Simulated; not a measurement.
# C₂H₈BGa: a spread of methods and bases

How do the results and run time of C₂H₈BGa respond when the settings are drawn wide?

Computed with an electronic-structure code, Gaussian basis. Level: the settings change from run to run.

1 further run of the same task is left out (it didn't finish).

### Step 1. The geometry

The geometry comes from an earlier relaxation with PBE0-D4 in a triple-zeta def2 set; it is a stationary point, not always the lowest conformer.

SMILES `[BH2][GaH][CH2]C`, 12 atoms, charge 0, spin multiplicity 1.

Atoms are counted from 1 here; the program's logs count them from 0.

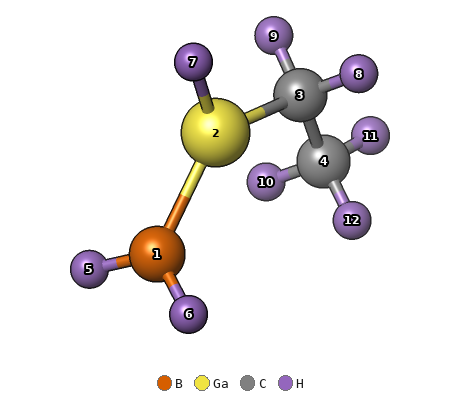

The structure; boron orange, gallium yellow, carbon grey, hydrogen purple; atoms are numbered from 1 in the order of the file.

### Step 2. wB97X-V/def2-TZVPD

This run has the search for lower states set to light.

File in.yaml:

```yaml
crystal:
  periodic: [false, false, false]
  atoms:
    - {symbol: B, position_ang: [-0.350502, 2.221168, -0.856223]}
    - {symbol: Ga, position_ang: [1.051347, 0.842892, -0.204574]}
    - {symbol: C, position_ang: [0.617707, -0.988284, 0.424922]}
    - {symbol: C, position_ang: [-0.853894, -1.382210, 0.426282]}
    - {symbol: H, position_ang: [-0.685781, 2.302591, -2.004989]}
    - {symbol: H, position_ang: [-0.881714, 2.998236, -0.112803]}
    - {symbol: H, position_ang: [2.589438, 1.218430, -0.185046]}
    - {symbol: H, position_ang: [1.047932, -1.080817, 1.429482]}
    - {symbol: H, position_ang: [1.205695, -1.676102, -0.194807]}
    - {symbol: H, position_ang: [-1.287910, -1.326250, -0.575745]}
    - {symbol: H, position_ang: [-1.004977, -2.404951, 0.786094]}
    - {symbol: H, position_ang: [-1.447330, -0.724702, 1.067406]}
basis:
  gaussian: {orbitals: def2-TZVPD}
hamiltonian: {xc: {name: wB97X-V}}
scf: {lower_state_search: light}
```

Run with:

```
$ dft run in.yaml --threads 2 --pin off --events-out ev --progress --plain --max-ram 4352MiB
```

Output:

```text
Functional definition: wB97X-V
  name "wB97X-V"
  cite "Mardirossian & Head-Gordon, Phys. Chem. Chem. Phys. 16, 9904 (2014) doi:10.1039/C3CP54374A"
  cite "Becke, J. Chem. Phys. 107, 8554 (1997) doi:10.1063/1.475007"
  cite "Vydrov & Van Voorhis, J. Chem. Phys. 133, 244103 (2010) doi:10.1063/1.3521275"
  parameter omega = 0.3/bohr
  parameter cx = 0.167
  parameter cx1 = 0.603
  parameter cx2 = 1.194
  parameter css0 = 0.556
  parameter css1 = -0.257
  parameter cos0 = 1.219
  parameter cos1 = -1.850
  parameter b = 6.0
  parameter c = 0.01
  exchange = spin_sum(e_x_unif_sr(omega)*poly(b97_u_x, 1 - cx, cx1, cx2)) + cx*exact_x_sr(omega) + exact_x_lr(omega)
  correlation = spin_sum(e_c_pw_same_spin*poly(b97_u_same, css0, css1))
      + integral(e_c_pw_opposite_spin*poly(b97_u_opposite, cos0, cos1)) + vv10(b, c)
1331 factors; their error is unknown
537 factors; integrals over basis functions are off by at most 8.0e-6 eV
mean field evaluation 1: about -55248.1762 eV, gradient 4.7e1 eV
mean field evaluation 2: about -55249.6474 eV, gradient 4.2e1 eV
mean field evaluation 4: about -55252.7378 eV, gradient 2.3e0 eV
mean field evaluation 8: about -55252.7580 eV, gradient 5.3e-2 eV
mean field evaluation 16: about -55252.8366 eV, gradient 6.8e-5 eV
mean field -55252.83657521 eV, -2030.5042924212 hartree, gradient 6.8e-5 eV, S^2 0.000000; 0 other end points of the search recorded, 0 dependent functions left out
reference -55252.83657231 eV, -2030.5042923145 hartree; 28, 28 occupied and 209, 209 virtual orbitals, 1331 factors
Total energy: -55252.83657231 eV, -2030.5042923145 hartree
```

It took 19 s on 2 threads of Arm Neoverse V1, shared host; peak memory 0.7 GiB.

### Step 3. revPBE0/def2-TZVPP

Options: D3(BJ) with three-body dispersion.

Edit in.yaml of step 2 so:

```diff
@@ -16,4 +16,3 @@
 basis:
-  gaussian: {orbitals: def2-TZVPD}
-hamiltonian: {xc: {name: wB97X-V}}
-scf: {lower_state_search: light}
+  gaussian: {orbitals: def2-TZVPP}
+hamiltonian: {xc: {name: revPBE0}, dispersion: d3bjatm}
```

Same command.

Output (excerpt; [...] marks lines left out):

```text
Functional definition: revPBE0
  name "revPBE0"
  cite "Zhang & Yang, Phys. Rev. Lett. 80, 890 (1998) doi:10.1103/PhysRevLett.80.890"
  cite "Adamo & Barone, J. Chem. Phys. 110, 6158 (1999) doi:10.1063/1.478522"
  cite "Perdew, Burke & Ernzerhof, Phys. Rev. Lett. 77, 3865 (1996) doi:10.1103/PhysRevLett.77.3865"
[...]
1414 factors; their error is unknown
[...]
mean field -55253.58455145 eV, -2030.5317800409 hartree, gradient 2.3e-5 eV, S^2 0.000000; 0 other end points of the search recorded, 0 dependent functions left out
reference -55253.58460001 eV, -2030.5317818254 hartree; 28, 28 occupied and 225, 225 virtual orbitals, 1414 factors
Total energy: -55254.02464868 eV, -2030.5479533159 hartree
```

Run time: 4.9 s. Hardware: 2 threads of Arm Neoverse V1, shared host; peak memory 0.49 GiB.

### Step 4. r2SCAN/aug-cc-pVDZ

This run has coordinates scaled by 1.12, D3(BJ) dispersion, the search for lower states set to off.

File in.yaml:

```yaml
crystal:
  periodic: [false, false, false]
  atoms:
    - {symbol: B, position_ang: [-0.392562, 2.487708, -0.958970]}
    - {symbol: Ga, position_ang: [1.177508, 0.944039, -0.229123]}
    - {symbol: C, position_ang: [0.691832, -1.106878, 0.475913]}
    - {symbol: C, position_ang: [-0.956361, -1.548075, 0.477436]}
    - {symbol: H, position_ang: [-0.768075, 2.578902, -2.245587]}
    - {symbol: H, position_ang: [-0.987520, 3.358024, -0.126339]}
    - {symbol: H, position_ang: [2.900171, 1.364641, -0.207251]}
    - {symbol: H, position_ang: [1.173684, -1.210515, 1.601020]}
    - {symbol: H, position_ang: [1.350378, -1.877235, -0.218184]}
    - {symbol: H, position_ang: [-1.442459, -1.485400, -0.644834]}
    - {symbol: H, position_ang: [-1.125574, -2.693545, 0.880425]}
    - {symbol: H, position_ang: [-1.621010, -0.811666, 1.195494]}
basis:
  gaussian: {orbitals: aug-cc-pVDZ}
hamiltonian: {xc: {name: r2SCAN}, dispersion: d3bj}
scf: {lower_state_search: off}
output: {forces: true}
```

The command is unchanged.

Output (excerpt; [...] marks lines left out):

```text
Warning: the engine holds no damping parameters fitted to this dispersion correction and functional, so the run takes those fitted to r2scan beside the three-body term, which d3bj leaves out (hamiltonian.dispersion, under Limitations)
Functional definition: r2SCAN
  name "r2SCAN"
  cite "Furness, Kaplan, Ning, Perdew & Sun, J. Phys. Chem. Lett. 11, 8208 (2020) doi:10.1021/acs.jpclett.0c02405"
  cite "Furness, Kaplan, Ning, Perdew & Sun, J. Phys. Chem. Lett. 11, 9248 (2020) doi:10.1021/acs.jpclett.0c03077"
  parent r2scan
[...]
1623 factors; their error is unknown
[...]
mean field -55251.78602655 eV, -2030.4656854701 hartree, gradient 6.9e-6 eV, S^2 0.000000; 0 other end points of the search recorded, 0 dependent functions left out
[...]
reference -55251.78605909 eV, -2030.4656866659 hartree; 28, 28 occupied and 149, 149 virtual orbitals, 1623 factors
Total energy: -55251.84528486 eV, -2030.4678631727 hartree
[...]
Atom 2 at     0.691832    -1.106878     0.475913 Å, force     0.134895    -0.986420     0.374302 eV/Å
Atom 3 at    -0.956361    -1.548075     0.477436 Å, force    -0.235035    -0.000507    -0.022456 eV/Å
Atom 4 at    -0.768075     2.578902    -2.245587 Å, force     0.664428    -0.195480     2.151135 eV/Å
Atom 5 at    -0.987520     3.358024    -0.126339 Å, force     1.028063    -1.485434    -1.357915 eV/Å
Atom 6 at     2.900171     1.364641    -0.207251 Å, force    -1.682376    -0.427150    -0.015392 eV/Å
Atom 7 at     1.173684    -1.210515     1.601020 Å, force    -1.255073     0.226168    -2.590608 eV/Å
Atom 8 at     1.350378    -1.877235    -0.218184 Å, force    -1.660097     1.754835     1.581186 eV/Å
Atom 9 at    -1.442459    -1.485400    -0.644834 Å, force     1.297172    -0.116820     2.668370 eV/Å
Atom 10 at    -1.125574    -2.693545     0.880425 Å, force     0.531475     2.745062    -0.953642 eV/Å
Atom 11 at    -1.621010    -0.811666     1.195494 Å, force     1.721158    -1.717321    -1.704026 eV/Å
Dipole moment:    -0.097921    -0.050048     0.008379 e Å
Checks for a lower state left out: stability, starts, cluster_reference, orbital_swaps, neighbouring_geometries, increment
```

Wall time 5.5 s (2 threads of Arm Neoverse V1, shared host).

Largest force 2.969 eV/Å, dipole 0.53 D.

### Step 5. wB97X/STO-3G

Options: charge +1, multiplicity 2, atoms shaken by 0.03 Å, finite nuclei, high accuracy.

File in.yaml:

```yaml
crystal:
  periodic: [false, false, false]
  atoms:
    - {symbol: B, position_ang: [-0.357853, 2.230597, -0.853826]}
    - {symbol: Ga, position_ang: [1.008017, 0.803853, -0.087039]}
    - {symbol: C, position_ang: [0.583375, -1.002480, 0.406461]}
    - {symbol: C, position_ang: [-0.885044, -1.366161, 0.407281]}
    - {symbol: H, position_ang: [-0.644344, 2.318980, -2.010294]}
    - {symbol: H, position_ang: [-0.902751, 2.950326, -0.075365]}
    - {symbol: H, position_ang: [2.592734, 1.190001, -0.187530]}
    - {symbol: H, position_ang: [1.080424, -1.068916, 1.447883]}
    - {symbol: H, position_ang: [1.189698, -1.716222, -0.242616]}
    - {symbol: H, position_ang: [-1.361582, -1.326117, -0.553043]}
    - {symbol: H, position_ang: [-0.972732, -2.375621, 0.790484]}
    - {symbol: H, position_ang: [-1.474050, -0.718688, 1.079598]}
basis:
  gaussian: {orbitals: STO-3G, nuclear_model: gaussian}
total_charge: 1
magnetization: {spin_polarized: true, initial_magnetization: 1}
hamiltonian: {xc: {name: wB97X}}
accuracy: high
output: {forces: true}
```

The command is unchanged.

Output (excerpt; [...] marks lines left out):

```text
Functional definition: wB97X
  name "wB97X"
  cite "Chai & Head-Gordon, J. Chem. Phys. 128, 084106 (2008) doi:10.1063/1.2834918"
  cite "Becke, J. Chem. Phys. 107, 8554 (1997) doi:10.1063/1.475007"
[...]
  # The coefficients of nought are those of the uniform gas.
[...]
      + exact_x_lr(omega)
[...]
      + integral(e_c_pw_opposite_spin*poly(b97_u_opposite, 1, cos1, cos2, cos3, cos4))
742 factors; integrals over basis functions are off by at most 3.8e-9 eV
265 factors; integrals over basis functions are off by at most 1.4e-9 eV
[...]
mean field -54603.22430063 eV, -2006.6314816536 hartree, gradient 7.8e-8 eV, S^2 0.750522; 6 other end points of the search recorded, 0 dependent functions left out
[...]
reference -54603.22429820 eV, -2006.6314815640 hartree; 28, 27 occupied and 13, 14 virtual orbitals, 742 factors
Total energy: -54603.22429820 eV, -2006.6314815640 hartree
[...]
Atom 2 at     0.583375    -1.002480     0.406461 Å, force     2.353973     0.950938     0.394820 eV/Å
Atom 3 at    -0.885044    -1.366161     0.407281 Å, force    -0.995575    -0.099966     1.657338 eV/Å
Atom 4 at    -0.644344     2.318980    -2.010294 Å, force     0.427155    -0.320276     0.446416 eV/Å
Atom 5 at    -0.902751     2.950326    -0.075365 Å, force     0.321615    -0.287540    -0.184284 eV/Å
Atom 6 at     2.592734     1.190001    -0.187530 Å, force    -1.852531    -0.087951     0.236407 eV/Å
Atom 7 at     1.080424    -1.068916     1.447883 Å, force    -1.006756    -0.245244    -1.326665 eV/Å
Atom 8 at     1.189698    -1.716222    -0.242616 Å, force    -0.607220     0.956490     0.599588 eV/Å
Atom 9 at    -1.361582    -1.326117    -0.553043 Å, force    -0.106939     0.028890    -1.164751 eV/Å
Atom 10 at    -0.972732    -2.375621     0.790484 Å, force    -0.249166    -0.672500     0.127273 eV/Å
Atom 11 at    -1.474050    -0.718688     1.079598 Å, force     0.254184    -0.096005    -0.069700 eV/Å
Dipole moment:     0.212729     0.286708    -0.021527 e Å
```

Wall time 54 s (2 threads of Arm Neoverse V1, shared host); peak memory 0.73 GiB.

Largest force 2.569 eV/Å, ⟨S²⟩ 0.751.

### Step 6. LC-wPBE/ANO-RCC-VTZP

Options: charge -1, multiplicity 2, restricted open-shell orbitals, finite nuclei, the search for lower states set to off.

File in.yaml:

```yaml
crystal:
  periodic: [false, false, false]
  atoms:
    - {symbol: B, position_ang: [-0.350502, 2.221168, -0.856223]}
    - {symbol: Ga, position_ang: [1.051347, 0.842892, -0.204574]}
    - {symbol: C, position_ang: [0.617707, -0.988284, 0.424922]}
    - {symbol: C, position_ang: [-0.853894, -1.382210, 0.426282]}
    - {symbol: H, position_ang: [-0.685781, 2.302591, -2.004989]}
    - {symbol: H, position_ang: [-0.881714, 2.998236, -0.112803]}
    - {symbol: H, position_ang: [2.589438, 1.218430, -0.185046]}
    - {symbol: H, position_ang: [1.047932, -1.080817, 1.429482]}
    - {symbol: H, position_ang: [1.205695, -1.676102, -0.194807]}
    - {symbol: H, position_ang: [-1.287910, -1.326250, -0.575745]}
    - {symbol: H, position_ang: [-1.004977, -2.404951, 0.786094]}
    - {symbol: H, position_ang: [-1.447330, -0.724702, 1.067406]}
basis:
  gaussian: {orbitals: ANO-RCC-VTZP, nuclear_model: gaussian}
total_charge: -1
magnetization: {spin_polarized: false, initial_magnetization: 1}
hamiltonian: {xc: {name: LC-wPBE}}
scf: {lower_state_search: off}
output: {forces: true}
```

Launched as before.

Output (excerpt; [...] marks lines left out):

```text
Functional definition: LC-wPBE
  name "LC-wPBE"
  cite "Vydrov & Scuseria, J. Chem. Phys. 125, 234109 (2006) doi:10.1063/1.2409292"
  cite "Heyd & Scuseria, J. Chem. Phys. 120, 7274 (2004) doi:10.1063/1.1668634"
  cite "Ernzerhof & Perdew, J. Chem. Phys. 109, 3313 (1998) doi:10.1063/1.476928"
  cite "Perdew, Burke & Ernzerhof, Phys. Rev. Lett. 77, 3865 (1996) doi:10.1103/PhysRevLett.77.3865"
  parent pbe
[...]
1610 factors; their error is unknown
613 factors; integrals over basis functions are off by at most 4.1e-5 eV
[...]
mean field -55769.78331399 eV, -2049.5017346722 hartree, gradient 3.7e-6 eV, S^2 0.750000; 0 other end points of the search recorded, 0 dependent functions left out
[...]
reference -55769.78331400 eV, -2049.5017346728 hartree; 29, 28 occupied and 216, 217 virtual orbitals, 1610 factors
Total energy: -55769.78331400 eV, -2049.5017346728 hartree
Relativity: scalar
[...]
Atom 4 at    -0.685781     2.302591    -2.004989 Å, force    -0.006349    -0.066284    -0.341029 eV/Å
Atom 5 at    -0.881714     2.998236    -0.112803 Å, force    -0.074284     0.166059     0.295976 eV/Å
Atom 6 at     2.589438     1.218430    -0.185046 Å, force     0.327768    -0.426301     0.189360 eV/Å
Atom 7 at     1.047932    -1.080817     1.429482 Å, force    -0.052214    -0.104093     0.024189 eV/Å
Atom 8 at     1.205695    -1.676102    -0.194807 Å, force    -0.053490    -0.095911     0.038902 eV/Å
Atom 9 at    -1.287910    -1.326250    -0.575745 Å, force     0.044303     0.126154     0.091372 eV/Å
Atom 10 at    -1.004977    -2.404951     0.786094 Å, force    -0.011518    -0.060676     0.021311 eV/Å
Atom 11 at    -1.447330    -0.724702     1.067406 Å, force     0.065568     0.040264    -0.140597 eV/Å
Dipole moment:     0.466116    -1.253845     0.510718 e Å
Checks for a lower state left out: stability, starts, cluster_reference, orbital_swaps, neighbouring_geometries, increment
```

It took 28 s on 2 threads of Arm Neoverse V1, shared host; peak memory 0.81 GiB.

Largest force 1.748 eV/Å.

[end of part 1 of 2]
